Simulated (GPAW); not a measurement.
# Core-hole calculation of the Se K edge in MoSe2 (R3m), part 2 of 4

How does the Se K edge of MoSe2 (R3m) move when the bonds are compressed or stretched?

GPAW 26.7.0; X-ray absorption from dipole matrix elements to empty bands, plane-wave PAW LDA.

So far. Step 2 (Ground state of the crystal): The mesh shows a gap of 0.84 eV, so the hole is first treated in a charged cell, without the excited electron.

## (4) Spectrum with FCH, Se atom 2

The holes are 5.7 Å apart. In GPAW the data set carries the hole's charge, so charge=0 means a charged cell and charge=-1 a neutral one. The excited electron is left out and a uniform background balances the charge. After the field has converged, empty bands are computed with the density fixed and the dipole matrix elements are summed.

The absorber has 3 Mo at 2.49 Å (pyramidal, site symmetry 3m).

xas.py reads:

```python
import numpy as np
from ase import Atoms
from ase.parallel import parprint, paropen
from gpaw import GPAW, PW, FermiDirac, Mixer, MixerDif, setup_paths
from gpaw.test import gen
setup_paths.insert(0, '.')
gen('Se', name='fch1s', xcname='LDA', corehole=(1, 0, 1), write_xml=True)
from gpaw.mpi import world
world.barrier()

atoms = Atoms('Mo3Se6',
    cell=[[-4.93800284, -2.85095727, 0],
     [4.93800284, -2.85095727, 0],
     [1.64600095, 0.95031909, 6.464]],
    scaled_positions=[[0.3333, 0, 0.9999],
     [0.99996667, 0.33333333, 0.9999],
     [0.66663333, 0.66666667, 0.9999],
     [0.5833, 0, 0.7499],
     [0.24996667, 0.33333333, 0.7499],
     [0.91663333, 0.66666667, 0.7499],
     [0.74963333, 0, 0.2489],
     [0.4163, 0.33333333, 0.2489],
     [0.08296667, 0.66666667, 0.2489]],
    pbc=True)
atoms.calc = calc = GPAW(legacy_gpaw=True, mode=PW(430, force_complex_dtype=True), xc='LDA', setups={3: 'fch1s'},
    kpts={'size': (4, 4, 3), 'gamma': True}, occupations=FermiDirac(0.02),
    charge=0, mixer=Mixer(0.1, 5, 50), maxiter=150,
    convergence={'density': 0.0001, 'eigenstates': 1e-6}, txt='scf.txt')
energy = atoms.get_potential_energy() + calc.get_reference_energy()
ef = calc.get_fermi_level()
out = dict(energy=energy, fermi=ef, forces=atoms.get_forces().tolist())
parprint(f'all-electron energy {energy:.4f} eV, Fermi level {ef:.4f} eV')
ev = np.array([[calc.get_eigenvalues(k, s) for k in range(len(calc.get_ibz_k_points()))] for s in range(calc.get_number_of_spins())])
out['homo'], out['lumo'], out['counts'] = ev[ev < ef].max(), ev[ev > ef].min(), sorted(set((ev < ef).sum((0, 2)).tolist()))
out['filled'] = (ev[:, 0] < ef).sum(1).tolist()

from ase.units import Ha
from gpaw.xas import dipole_matrix_elements
nb = int(calc.get_number_of_electrons() / 2) + 126
top, nb = nb, nb + 8 + nb // 12
nscf = calc.fixed_density(kpts={'size': (5, 5, 4), 'gamma': True}, nbands=nb,
    convergence={'bands': top, 'eigenstates': 5e-3}, maxiter=60, txt='nscf.txt')
cell = atoms.cell.array
ops = [cell.T @ U.T @ np.linalg.inv(cell.T) for U in nscf.wfs.kd.symmetry.op_scc]
filled = [39]  # bands filled in the ground state, by spin
E = np.arange(-6, 34, 0.1)
fwhm = np.interp(E, [4, 25], [2.33, 3.5])
Y, X, zero, highest = 0, 0, 1e9, 1e9
for spin in range(nscf.get_number_of_spins()):
    wfs = nscf.wfs
    mine = wfs.bd.get_slice()  # this rank's bands
    A = dipole_matrix_elements(wfs.setups[3])
    eps = np.zeros((wfs.kd.nibzkpts, nb))
    d = np.zeros((3, A.shape[1], wfs.kd.nibzkpts, nb), complex)
    for kpt in wfs.kpt_u:
        if kpt.s == spin and 3 in kpt.P_ani:
            eps[kpt.k, mine] = kpt.eps_n * Ha
            d[:, :, kpt.k, mine] = (kpt.weight * wfs.nspins / 2) ** 0.5 * np.inner(A, kpt.P_ani[3])
    world.sum(eps)
    world.sum(d)
    T = np.einsum('amkn,bmkn->abkn', d, d.conj()).real
    T = sum(np.einsum('ai,ijkn,bj->abkn', R, T, R) for R in ops) / len(ops)
    empty = np.ones_like(eps, bool) & (np.arange(nb) >= filled[spin])
    zero, highest = min(zero, eps[empty].min()), min(highest, eps[:, top - 1].min())
    lines = [(eps, T, empty)] if spin == 0 else lines + [(eps, T, empty)]
for eps, T, empty in lines:
    f = np.einsum('aakn->akn', T).reshape(3, -1)
    x = eps.ravel() - zero
    w = np.interp(x, E, fwhm) / 2.35482
    g = np.exp(-0.5 * ((E[:, None] - x) / w) ** 2) / (w * (2 * np.pi) ** 0.5)
    Y = Y + (f * empty.ravel()) @ g.T
    X = X + (f * ~empty.ravel()) @ g.T
out.update(E=E.round(2).tolist(), xas=Y.tolist(), xes=X.tolist(), zero=zero, valid=highest - zero, nk=len(eps), nb=nb)
for i in range(0, len(E), 10):
    parprint(f'{E[i]:7.2f}', *(f'{v:10.3e}' for v in Y[:, i]))
import json
with paropen('out.json', 'w') as f:
    json.dump(out, f)
```

Launch:

```console
> OMP_NUM_THREADS=1 mpirun -n 4 gpaw python xas.py
```

Numbers of over 12 decimals in the logs are rounded to 6 here.

Output:

```text
Input parameters:
  convergence: {density: 0.0001,
                eigenstates: 1e-06}
  kpts: {gamma: True,
         size: (4, 4, 3)}
  maxiter: 150
  mixer: {backend: pulay,
          beta: 0.1,
          method: separate,
          nmaxold: 5,
          weight: 50}
  mode: {ecut: 430.0,
         force_complex_dtype: True,
         name: pw}
  occupations: {fixmagmom: False,
                name: fermi-dirac,
                width: 0.02}
  setups: {3: fch1s}

Initialize ...

[... PAW data sets ...]

Reference energy: -713481.298405  # eV

Spin-paired calculation

[... convergence settings ...]
Symmetries present (total): 1
  [... symmetry matrices ...]

48 k-points: 4 x 4 x 3 Monkhorst-Pack grid + [1/8,1/8,0.000000]
26 k-points in the irreducible part of the Brillouin zone
       k-points in crystal coordinates                weights
   0:     0.00000000    0.00000000    0.00000000          1/48
   1:     0.00000000    0.00000000    0.33333333          2/48
   2:     0.00000000    0.25000000   -0.33333333          2/48
   3:     0.00000000    0.25000000    0.00000000          2/48
   4:     0.00000000    0.25000000    0.33333333          2/48
   5:     0.00000000    0.50000000    0.00000000          1/48
   6:     0.00000000    0.50000000    0.33333333          2/48
   7:     0.25000000   -0.25000000   -0.33333333          2/48
   8:     0.25000000   -0.25000000    0.00000000          2/48
   9:     0.25000000   -0.25000000    0.33333333          2/48
          ...
  25:     0.50000000    0.50000000    0.33333333          2/48

Wave functions: Plane wave expansion
  Cutoff energy: 430.000 eV
  Number of coefficients (min, max): 3660, 3695
  Pulay-stress correction: 0.000000 eV/Ang^3 (de/decut=0.000000)
  Using FFTW library
  Wavefunction extrapolation:
    Improved wavefunction reuse through dual PAW basis

Occupation numbers: Fermi-Dirac:
  width: 0.0200  # eV

Eigensolver
   Davidson(niter=2)

Densities:
  Coarse grid: 28*28*35 grid
  Fine grid: 56*56*70 grid
  Total Charge: 1.000000

Density mixing:
  Method: separate
  Backend: pulay
  Linear mixing parameter: 0.1
  old densities: 5
  Width of damping distribution: 1.1
  Damping of long wavelength oscillations: 50

[... Hamiltonian set-up ...]
Number of atoms: 9
Number of atomic orbitals: 63
Number of bands in calculation: 51
Number of valence electrons: 78
Bands to converge: occupied

... initialized

Initializing position-dependent things.

Density initialized from atomic densities
Creating initial wave functions:
  51 bands from LCAO basis set

                  Mo

            Moe     Moe

               Se

        Se      Se       Se

Atomic positions and initial magnetic moments

Positions:
   0 Mo     0.000000    0.000000    6.463354    ( 0.0000,  0.0000,  0.0000)
   1 Mo    -1.646001   -2.850957    6.463354    ( 0.0000,  0.0000,  0.0000)
   2 Mo     1.646001   -2.850957    6.463354    ( 0.0000,  0.0000,  0.0000)
   3 Se    -1.646001   -0.950319    4.847354    ( 0.0000,  0.0000,  0.0000)
   4 Se     1.646001   -0.950319    4.847354    ( 0.0000,  0.0000,  0.0000)
   5 Se     0.000000   -3.801276    4.847354    ( 0.0000,  0.0000,  0.0000)
   6 Se    -3.292002   -1.900638    1.608890    ( 0.0000,  0.0000,  0.0000)
   7 Se    -0.000000   -1.900638    1.608890    ( 0.0000,  0.0000,  0.0000)
   8 Se     3.292002   -1.900638    1.608890    ( 0.0000,  0.0000,  0.0000)

Unit cell:
           periodic     x           y           z      points  spacing
  1. axis:    yes   -4.938003   -2.850957    0.000000    28     0.1709
  2. axis:    yes    4.938003   -2.850957    0.000000    28     0.1764
  3. axis:    yes    1.646001    0.950319    6.464000    35     0.1847

  Lengths:   5.701915   5.701915   6.737635
  Angles:   81.891599 106.385149 120.000000

Effective grid spacing dv^(1/3) = 0.1879

iter:   1   -92.633444
iter:   2   -90.077318   -0.93  -1.13
iter:   3   -87.903076   -0.89  -1.21
iter:   4   -87.634540   -1.77  -1.37
iter:   5   -87.414577   -1.60  -1.51
iter:   6   -87.348866   -2.65  -1.78
iter:   7   -87.335916   -3.16  -1.99
iter:   8   -87.330794c  -3.42  -2.36
iter:   9   -87.330406c  -4.25  -2.72
iter:  10   -87.329561c  -4.22  -2.79
iter:  11   -87.329584c  -5.09  -3.13
iter:  12   -87.329531c  -5.27  -3.25
iter:  13   -87.329505c  -5.44  -3.51
iter:  14   -87.329501c  -6.31c -3.84
iter:  15   -87.329501c  -6.51c -3.94
iter:  16   -87.329499c  -7.10c -4.10c

Converged after 16 iterations.

Dipole moment: (0.013413, 0.007744, 0.203389) |e|*Ang

Energy contributions relative to reference atoms: (reference = -713481.298405)

Kinetic:         -4.329731
Potential:      -30.062011
External:        +0.000000
XC:             -51.970446
Entropy (-ST):   -0.000000
Local:           -0.967312
SIC:             +0.000000
--------------------------
Free energy:    -87.329499
Extrapolated:   -87.329499

Showing only first 2 kpts
 Kpt  Band  Eigenvalues  Occupancy
  0    37      7.43041    2.00000
  0    38      7.44861    2.00000
  0    39      8.83724    0.00000
  0    40      8.84472    0.00000

  1    37      7.44320    2.00000
  1    38      7.92109    2.00000
  1    39      8.83850    0.00000
[...]
Fermi level: 8.35523

Gap: 0.916 eV
Transition (v -> c):
  (s=0, k=1, n=38, [0.00, 0.00, 0.33]) -> (s=0, k=0, n=39, [0.00, 0.00, 0.00])
Direct/indirect transitions are different
Direct gap: 0.917 eV
Transition at: (s=0, k=1, n=38, [0.00, 0.00, 0.33])

Forces in eV/Ang:
  0 Mo    0.35420    0.20451   -0.08810
  1 Mo   -0.00173   -0.40647   -0.04314
  2 Mo   -0.35287    0.20175   -0.04314
  3 Se   -0.00022   -0.00013   -0.93457
  4 Se   -0.00017    0.00256   -0.39073
  5 Se    0.00215   -0.00143   -0.39074
  6 Se   -0.01494   -0.00863    0.67154
  7 Se    0.01321   -0.00727    0.62294
  8 Se    0.00031    0.01508    0.62294
Scalar-relativistic atomic LDA calculation for Se (Selenium, Z=34)
Core hole in 1s state (1s occupation: 1.0)
600 radial gridpoints.
|------------------------------------------------|
|------------------------------------------------|
[... the atom generator's iteration count ...]

Energy contributions:
-------------------------
Kinetic:    +1992.176532
XC:           -74.936171
Potential:  -3877.301897
-------------------------
Total:      -1960.061536

state      eigenvalue         ekin         rmax
-----------------------------------------------
1s^1.0 :  -473.814066   594.491378        0.029
2s^2.0 :   -62.777713   119.273514        0.162
2p^6.0 :   -56.419235   117.661311        0.128
3s^2.0 :    -8.945456    28.579454        0.490
3p^6.0 :    -6.765340    26.386029        0.482
3d^10.0:    -2.900021    21.587394        0.429
4s^2.0 :    -1.105925     4.504829        1.414
4p^4.0 :    -0.649487     3.202895        1.619
-----------------------------------------------
(units: Bohr and Hartree)

Generating PAW setup
Kinetic energy of the core from tauc = 1992.701229521997
Cutoffs:
rc(s)=1.600
rc(p)=1.900
rc(d)=1.600
rc(vbar)=1.440
rc(comp)=1.600
rc(nct)=1.900

Kinetic energy of the core states: 1970.355293
Charge: 1.0
Core electrons: 27.0
Valence electrons: 6.0
Pseudo-core charge: 0.688517
Shape function alpha=3.906
Pseudo-electron charge 7.123653
state    eigenvalue         norm
--------------------------------
4s(2) :    -1.105925     1.147115
*s    :    -0.105925
4p(4) :    -0.649487     1.035227
*p    :     0.350513
*d    :     0.000000
--------------------------------

Diagonalizing with gridspacing h=0.050

state   all-electron     PAW
-------------------------------
4s:      -1.105925    -1.106630
4p:      -0.649487    -0.650084
*d:                   -0.134651
*f:                   -0.017877
-------------------------------
all-electron energy -713568.6279 eV, Fermi level 8.3552 eV
[...]
31.00  8.408e-08  8.418e-08  9.420e-08
  32.00  8.273e-08  8.286e-08  9.175e-08
  33.00  8.352e-08  8.355e-08  9.255e-08
```

Elapsed: 2.6 min, on 4 MPI ranks of Arm Neoverse V2, shared host; peak memory 0.51 GiB; 10 min of CPU time.

The Se K spectrum, Se atom 2, full core hole (charged cell) (energy from the lowest empty level; intensity scaled to a mean of 1 over the first 20 eV; polarised curves are means over the symmetry-equivalent atoms):

```csv
E (eV),isotropic,ε ⊥ c,ε ∥ c
-2.0,0.05,0.06,0.02
-0.5,0.78,0.98,0.40
1.0,1.94,2.22,1.38
2.5,1.22,1.21,1.24
4.0,0.36,0.30,0.49
5.5,0.43,0.29,0.73
7.0,0.90,0.67,1.37
8.5,1.15,1.04,1.38
10.0,1.13,1.26,0.87
11.5,1.16,1.29,0.90
13.0,1.13,1.16,1.06
14.5,0.98,0.96,1.03
16.0,0.86,0.85,0.87
17.5,0.85,0.89,0.77
19.0,0.92,0.98,0.79
20.5,0.89,0.93,0.82
22.0,0.85,0.84,0.85
23.5,0.83,0.82,0.84
25.0,0.85,0.83,0.87
26.5,0.93,0.91,0.97
28.0,0.99,0.97,1.03
29.5,1.00,0.97,1.07
31.0,0.97,0.93,1.04
```

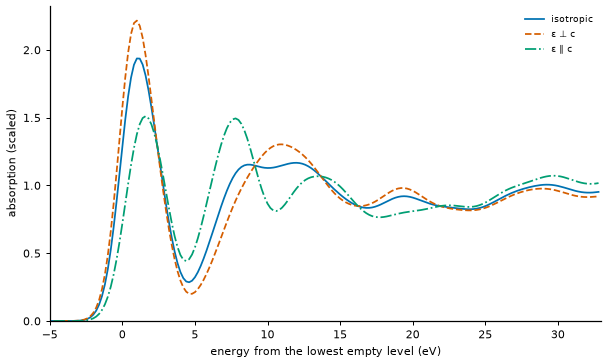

The Se K edge, Se atom 2, full core hole (charged cell): main maxima at 1.0, 12.0 and 29.2 eV.

Main maxima below 30 eV (height): 1.0 eV (1.94), 12.0 eV (1.17), 19.4 eV (0.92) and 29.2 eV (1.01). A K edge sees empty p states; the first features are Se p mixed into the empty d states of the Mo neighbours, and the broad ones above probably into the cations' higher empty bands.

The energy difference (zero at 12672 eV) isn't read as a photon energy: for so heavy an absorber the terms left out (the hole's spin, the functional's error) amount to tens of eV or more.

## (5) Reference energy of the supercell

The cell changes for the next run, so it gets a reference energy of its own.

The cell differs from the one that the last finished run ended in (a 5.702 → 5.586 Å, b 5.702 → 5.586 Å, c 6.738 → 6.600 Å).

scf.py reads:

```python
import numpy as np
from ase import Atoms
from ase.parallel import parprint, paropen
from gpaw import GPAW, PW, FermiDirac, Mixer, MixerDif, setup_paths
from gpaw.test import gen
setup_paths.insert(0, '.')
gen('Se', name='nch1s', xcname='LDA', corehole=(1, 0, 0), write_xml=True)
from gpaw.mpi import world
world.barrier()

atoms = Atoms('Mo3Se6',
    cell=[[-4.83719899, -2.79275814, 0],
     [4.83719899, -2.79275814, 0],
     [1.61239966, 0.93091938, 6.33204461]],
    scaled_positions=[[0.3333, 0, 0.9999],
     [0.99996667, 0.33333333, 0.9999],
     [0.66663333, 0.66666667, 0.9999],
     [0.5833, 0, 0.7499],
     [0.24996667, 0.33333333, 0.7499],
     [0.91663333, 0.66666667, 0.7499],
     [0.74963333, 0, 0.2489],
     [0.4163, 0.33333333, 0.2489],
     [0.08296667, 0.66666667, 0.2489]],
    pbc=True)
atoms.calc = calc = GPAW(legacy_gpaw=True, mode=PW(430, force_complex_dtype=True), xc='LDA', setups={3: 'nch1s'},
    kpts={'size': (4, 4, 3), 'gamma': True}, occupations=FermiDirac(0.02),
    charge=0, mixer=Mixer(0.1, 5, 50), maxiter=150,
    convergence={'density': 0.0001, 'eigenstates': 1e-6}, txt='scf.txt')
energy = atoms.get_potential_energy() + calc.get_reference_energy()
ef = calc.get_fermi_level()
out = dict(energy=energy, fermi=ef, forces=atoms.get_forces().tolist())
parprint(f'all-electron energy {energy:.4f} eV, Fermi level {ef:.4f} eV')
ev = np.array([[calc.get_eigenvalues(k, s) for k in range(len(calc.get_ibz_k_points()))] for s in range(calc.get_number_of_spins())])
out['homo'], out['lumo'], out['counts'] = ev[ev < ef].max(), ev[ev > ef].min(), sorted(set((ev < ef).sum((0, 2)).tolist()))
out['filled'] = (ev[:, 0] < ef).sum(1).tolist()
import json
with paropen('out.json', 'w') as f:
    json.dump(out, f)
```

Launch:

```console
> OMP_NUM_THREADS=1 mpirun -n 4 gpaw python scf.py
```

Output:

```text
Input parameters:
  convergence: {density: 0.0001,
                eigenstates: 1e-06}
  kpts: {gamma: True,
         size: (4, 4, 3)}
  maxiter: 150
  mixer: {backend: pulay,
          beta: 0.1,
          method: separate,
          nmaxold: 5,
          weight: 50}
  mode: {ecut: 430.0,
         force_complex_dtype: True,
         name: pw}
  occupations: {fixmagmom: False,
                name: fermi-dirac,
[...]
4s(2) :    -0.642093     1.095786
*s    :     0.357907
4p(4) :    -0.244602     1.027373
*p    :     0.755398
*d    :     0.000000
--------------------------------

Diagonalizing with gridspacing h=0.050

state   all-electron     PAW
-------------------------------
4s:      -0.642093    -0.642657
4p:      -0.244602    -0.244988
*d:                    0.040490
*f:                    0.073581
-------------------------------
all-electron energy -726231.0977 eV, Fermi level 9.3583 eV
[key lines of the parts left out:]
Converged after 14 iterations.
Dipole moment: (0.037119, 0.021431, 0.056887) |e|*Ang
Free energy:    -68.616739
Fermi level: 9.35829
```

The job ended after 25 s (4 MPI ranks; peak memory 0.25 GiB).

Reference energy: -726231.098 eV with the cores included.

## (6) Spectrum with FCH, Se atom 2

Shorter bonds are expected to push antibonding states and scattering resonances up, and longer ones down; the cell is scaled to test that.

Changed against the first core-hole run: volume scale from 1 to 0.94.

xas.py, as its differences from that of step 4:

```diff
@@ -11,5 +11,5 @@
 atoms = Atoms('Mo3Se6',
-    cell=[[-4.93800284, -2.85095727, 0],
-     [4.93800284, -2.85095727, 0],
-     [1.64600095, 0.95031909, 6.464]],
+    cell=[[-4.83719899, -2.79275814, 0],
+     [4.83719899, -2.79275814, 0],
+     [1.61239966, 0.93091938, 6.33204461]],
     scaled_positions=[[0.3333, 0, 0.9999],
@@ -38,3 +38,3 @@
 from gpaw.xas import dipole_matrix_elements
-nb = int(calc.get_number_of_electrons() / 2) + 126
+nb = int(calc.get_number_of_electrons() / 2) + 120
 top, nb = nb, nb + 8 + nb // 12
```

Launch:

```console
> OMP_NUM_THREADS=1 mpirun -n 4 gpaw python xas.py
```

Output:

```text
Input parameters:
  convergence: {density: 0.0001,
                eigenstates: 1e-06}
  kpts: {gamma: True,
         size: (4, 4, 3)}
  maxiter: 150
  mixer: {backend: pulay,
          beta: 0.1,
          method: separate,
          nmaxold: 5,
          weight: 50}
  mode: {ecut: 430.0,
         force_complex_dtype: True,
         name: pw}
  occupations: {fixmagmom: False,
                name: fermi-dirac,
[...]
*p    :     0.350513
*d    :     0.000000
--------------------------------

Diagonalizing with gridspacing h=0.050

state   all-electron     PAW
-------------------------------
4s:      -1.105925    -1.106630
4p:      -0.649487    -0.650084
*d:                   -0.134651
*f:                   -0.017877
-------------------------------
all-electron energy -713569.1199 eV, Fermi level 9.2867 eV
[...]
32.00  8.407e-08  8.416e-08  9.407e-08
  33.00  8.222e-08  8.236e-08  8.994e-08
[key lines of the parts left out:]
Converged after 16 iterations.
Dipole moment: (0.009928, 0.005731, 0.184615) |e|*Ang
Free energy:    -87.821522
Fermi level: 9.28666
```

It took 2.3 min on 4 MPI ranks; peak memory 0.48 GiB.

```csv
E (eV),first run,this run
-2.0,0.05,0.04
-1.0,0.38,0.34
0.0,1.29,1.21
1.0,1.94,1.90
2.0,1.58,1.63
3.0,0.87,0.98
4.0,0.36,0.44
5.0,0.32,0.30
6.0,0.58,0.51
7.0,0.90,0.84
8.0,1.12,1.09
9.0,1.15,1.14
10.0,1.13,1.10
11.0,1.15,1.10
12.0,1.17,1.12
13.0,1.13,1.12
14.0,1.03,1.07
15.0,0.93,0.98
16.0,0.86,0.91
17.0,0.83,0.86
18.0,0.87,0.87
19.0,0.92,0.92
20.0,0.91,0.95
21.0,0.87,0.91
22.0,0.85,0.86
23.0,0.83,0.84
24.0,0.82,0.82
25.0,0.85,0.82
26.0,0.90,0.84
27.0,0.95,0.90
28.0,0.99,0.94
29.0,1.00,0.97
30.0,1.00,1.00
31.0,0.97,0.99
32.0,0.95,0.96
```

Against the first run the r.m.s. difference is 5 %. The highest intensity below 24 eV goes from 1.0 eV (1.94) to 1.2 eV (1.92).

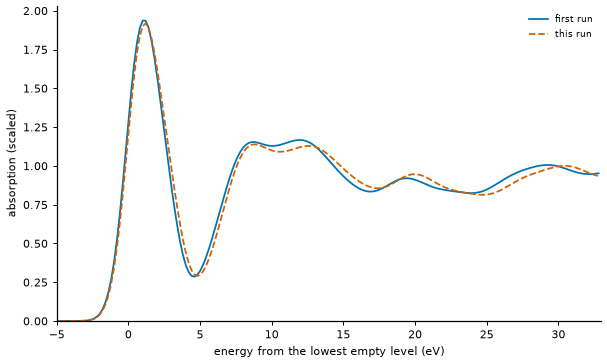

The effect of the change (volume scale from 1 to 0.94).

The photon energy of the zero moves by +0.12 eV.

## (7) Reference energy of the supercell

The cell changes for the next run, so it gets a reference energy of its own.

The cell differs from the one that the last finished run ended in (a 5.586 → 5.644 Å, b 5.586 → 5.644 Å, c 6.600 → 6.670 Å).

scf.py, as its differences from that of step 5:

```diff
@@ -11,5 +11,5 @@
 atoms = Atoms('Mo3Se6',
-    cell=[[-4.83719899, -2.79275814, 0],
-     [4.83719899, -2.79275814, 0],
-     [1.61239966, 0.93091938, 6.33204461]],
+    cell=[[-4.88812061, -2.82215775, 0],
+     [4.88812061, -2.82215775, 0],
+     [1.62937354, 0.94071925, 6.39870261]],
     scaled_positions=[[0.3333, 0, 0.9999],
```

Launch:

```console
> OMP_NUM_THREADS=1 mpirun -n 4 gpaw python scf.py
```

Output:

```text
Input parameters:
  convergence: {density: 0.0001,
                eigenstates: 1e-06}
  kpts: {gamma: True,
         size: (4, 4, 3)}
  maxiter: 150
  mixer: {backend: pulay,
          beta: 0.1,
          method: separate,
          nmaxold: 5,
          weight: 50}
  mode: {ecut: 430.0,
         force_complex_dtype: True,
         name: pw}
  occupations: {fixmagmom: False,
                name: fermi-dirac,
[...]
4s(2) :    -0.642093     1.095786
*s    :     0.357907
4p(4) :    -0.244602     1.027373
*p    :     0.755398
*d    :     0.000000
--------------------------------

Diagonalizing with gridspacing h=0.050

state   all-electron     PAW
-------------------------------
4s:      -0.642093    -0.642657
4p:      -0.244602    -0.244988
*d:                    0.040490
*f:                    0.073581
-------------------------------
all-electron energy -726231.3352 eV, Fermi level 8.8833 eV
[key lines of the parts left out:]
Converged after 13 iterations.
Dipole moment: (0.038422, 0.022183, 0.059383) |e|*Ang
Free energy:    -68.854230
Fermi level: 8.88329
```

Wall time 24 s (4 MPI ranks); peak memory 0.25 GiB.

Reference energy: -726231.335 eV with the cores included.

(Part 2 of 4 ends here.)

[Banner, clock and machine lines of the logs are left out without a mark of their own.]

[Logs are printed without paths, hosts, clocks, repeated set-up lines and the standing remarks that a program may print on its own settings, such as how far it seeks lower states.]

[Hosts, paths, dates, database ids (printed as entryN), source tags and the programs' standing remarks are cut or masked in the printed files.]

[Lists of maxima count a maximum above −3 eV only where it reaches 4 % of the highest in the window and stands out from its surroundings by 2 % of it (1.5 % where it reaches 55 %); shoulders and weaker maxima are passed over, and of the rest the first, up to two pre-edge ones and the few strongest are named.]
